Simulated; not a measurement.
# Geometry relaxation of Al$_{4}$N$_{5}$ (part 1 of 3)

- system: Al$_{4}$N$_{5}$ (slab, 9 atoms in the cell)
- method: DFT PBE, scalar-relativistic, plane waves, PAW, PAW set soft_1, spin-polarised

The structure derives from an entry of the Crystallography Open Database. The input holds or restrains some coordinates. Forces given for the steps count only the free coordinates. Figures and captions count atoms from 1; the log counts them from 0 in places.

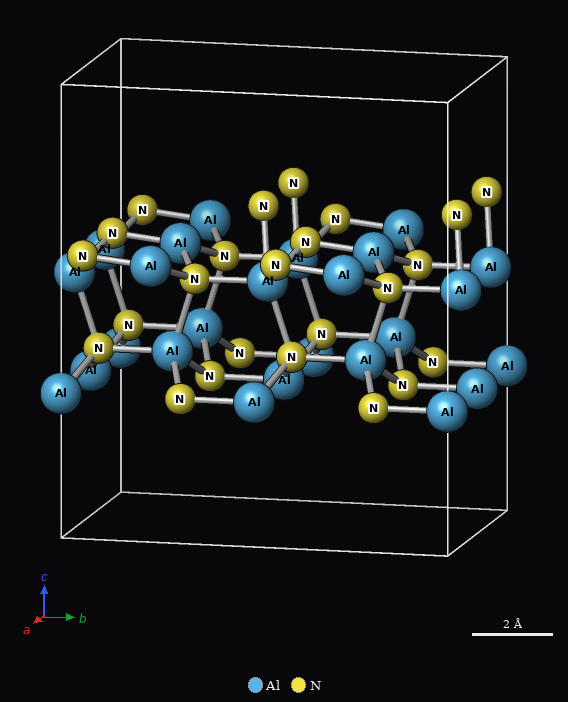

**Figure 1.** The input geometry (ball-and-stick view of the 2 × 2 repeat of the cell, with the vacuum cut short, seen slightly off an axis). An atom can appear more than once, as a periodic image.

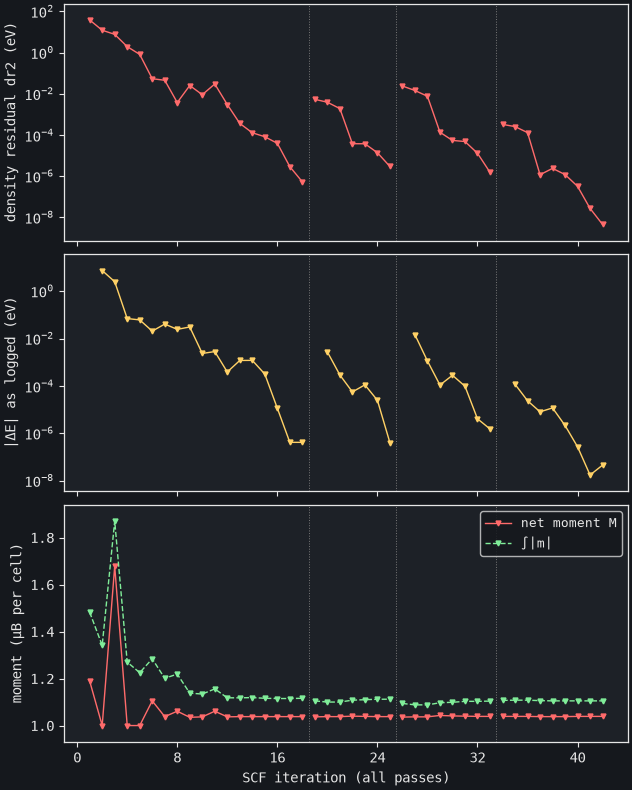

**Figure 2.** Convergence of the self-consistent field: density residual dr2, size of the energy change and magnetic moment against the SCF iteration. The dotted lines part the SCF passes of the relaxation: geometry steps, rejected trials and re-solves on a re-selected basis. The passes take 18, 7, 8 and 9 iterations. The net moment goes from 1.2 to 1.0 μB per cell.

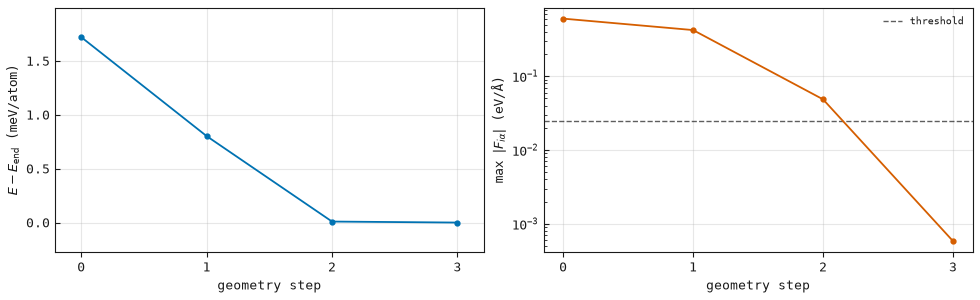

**Figure 3.** Progress of the restrained relaxation, step by step (the first geometry is step 0 here and step 1 in the log).

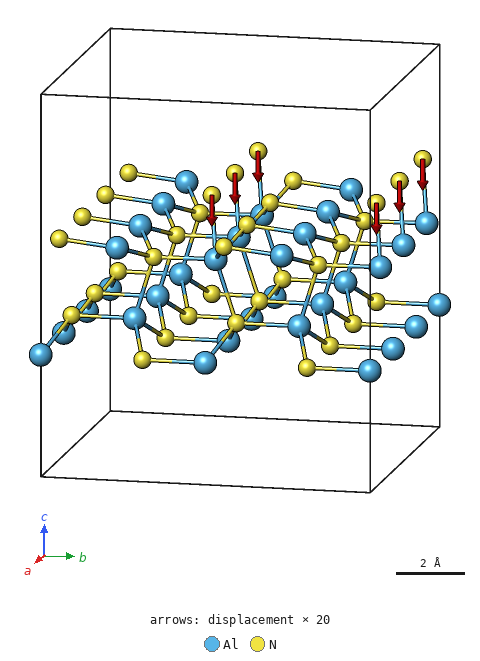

**Figure 4.** The starting structure with the displacements as red arrows, magnified 20 times (ball-and-stick view of the 3 × 2 repeat of the cell, with the vacuum cut short, seen slightly off an axis). N9 moves most: 0.049 Å. Al stays in place. The cell doesn't change. Among the contacts that change: Al5–N9 1.915 → 1.868 Å. After 3 geometry steps the energy has fallen by 1.7 meV per atom. Largest force component: 0.6 eV/Å at the start, 0.00058 eV/Å at the end. (Atoms are counted from 1 in the order of the input.)

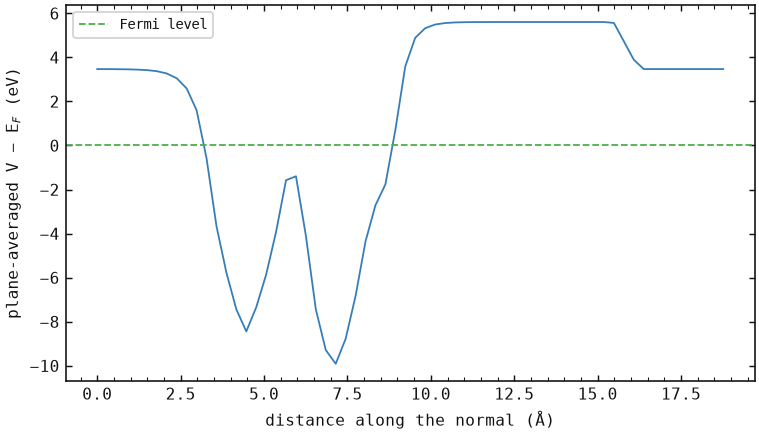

**Figure 5.** Plane average of the electrostatic potential energy of an electron across the cell, from the Fermi level. The vacuum level lies 5.61 eV above the Fermi level on the upper side and 3.47 eV on the lower.

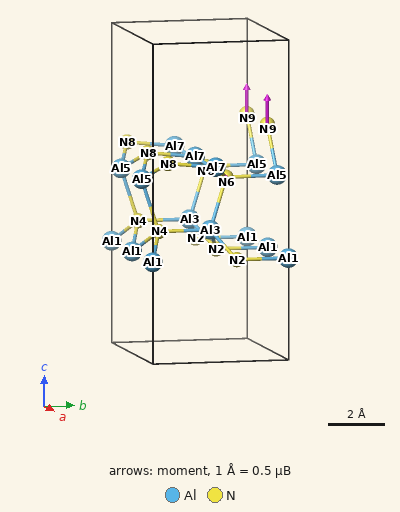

**Figure 6.** Magnetic moments of the sites as pink arrows (ball-and-stick view of the 2 × 1 repeat of the cell, with the vacuum cut short, seen slightly off an axis; atoms are numbered from 1 in the order of the input); small moments hardly show. The run is collinear, so the axis drawn is arbitrary. Site moments: N9 (0.56 μB). They are counted near the atoms and needn't add up to the moment of the cell.

The input and output of the run follow.

Input file
```yaml
crystal:
  lattice:
    - [3.1297683445, 0.0, 0.0]
    - [0.0, 5.0173032419, 0.0]
    - [0.0, 0.0, 19.0620320396]
  atoms:
    - { symbol: Al, position: [0.0, 0.998271495, 0.2098412169] }
    - { symbol: "N", position: [0.0, 0.616728505, 0.2098412169] }
    - { symbol: Al, position: [0.5, 0.498271495, 0.257238383] }
    - { symbol: "N", position: [0.5, 0.116728505, 0.257238383] }
    - { symbol: Al, position: [0.5, 0.9915197257, 0.3577010219] }
    - { symbol: "N", position: [0.5, 0.6143669392, 0.3564124135] }
    - { symbol: Al, position: [0.0, 0.4624332462, 0.386809753] }
    - { symbol: "N", position: [0.0, 0.1112303975, 0.3967065014] }
    - { symbol: "N", position: [0.3333333333, 0.9445637309, 0.4535714785], spin: 3.0 }
basis:
  ecutwfc: 420
kpoints:
  mp_grid: { grid: [9, 6, 1] }
hamiltonian:
  xc: pbe
  pseudopotentials: { kind: paw, paw: { folder: soft_1 } }
scf:
  occupations: { method: gaussian, width: 0.05 }
output:
  forces: true
  eigenvalues: true
  populations: true
magnetization:
  spin_polarized: true
relax:
  adjacent_minimum: "off"
  f_tol: 0.025
  max_steps: 16
  constraints: [{ sites: [0, 1, 2, 3, 4, 5, 6, 7] }, { sites: [8], fix: xy }]
efield:
  axis: 3
  dipole_correction: true
  ramp_width: 0.04
```

Run as:
```bash
dft run input.yaml --threads 2 --pin off --max-ram 6144MiB --backend cpu --events-out ev --progress --plain --runs-dir out
```

The program's output
```
Engine: dft, aarch64-unknown-linux-gnu
Pseudopotentials: kind: paw
Pseudopotential: Al, paw, valence charge 3, recommended cutoff 420 eV (normal), [file]
Pseudopotential: N, paw, valence charge 5, recommended cutoff 420 eV (normal), [file]
Functional definition: PBE
  parameter kappa = 0.804
  parameter beta = 0.06672455060314922
  exchange = pbe_x(kappa = kappa, mu = beta*pi^2/3)
  correlation = pbe_c(beta = beta)
Crystal: 9 atoms, lattice volume = 299.331 Å³
Basis set: ecut = 420 eV, 5877 PW (Γ), exchange–correlation on 48×72×256 points (8 copies of the dense FFT grid, shifted against one another)
Bands: 29, of which v1, the nominal top of the filled ones, is band 19 counted from 1 (18 counted from 0)
Symmetry: 1 space group operations
k-points: 28 of 54 (time reversal used)
Non-local potential: Al, projectors of the file, l = 0: 2, l = 1: 2, l = 2: 1
Non-local potential: N, projectors of the file, l = 0: 2, l = 1: 2, l = 2: 1
PAW form: soft (Blöchl's): semilocal exchange-correlation on the pseudo side does not see the compensation charge
PAW one-centre angular grid: Al, 110 points (default); XC on 64 Gauss nodes
PAW one-centre angular grid: N, 110 points (default); XC on 64 Gauss nodes
Initial density: superposition of atomic densities (neutral atoms: chi_scale 0, normalization atom)
Starting moments: Σ|m| = 3 μB on 1 of 9 sites
Initial wavefunctions: pseudopotential atomic-orbital guess
Functional: x = pbe(κ = 0.804, μ = 0.2195149727645171), c = pbe(β = 0.06672455060314922)
```

Cost: the PBE relaxation behind this (9 atoms in its input) needed 4 min (wall time) on 2 threads of Arm Neoverse N1, with a peak memory of 0.73 GiB. The host was shared, so the time is rough. The program was a development build.
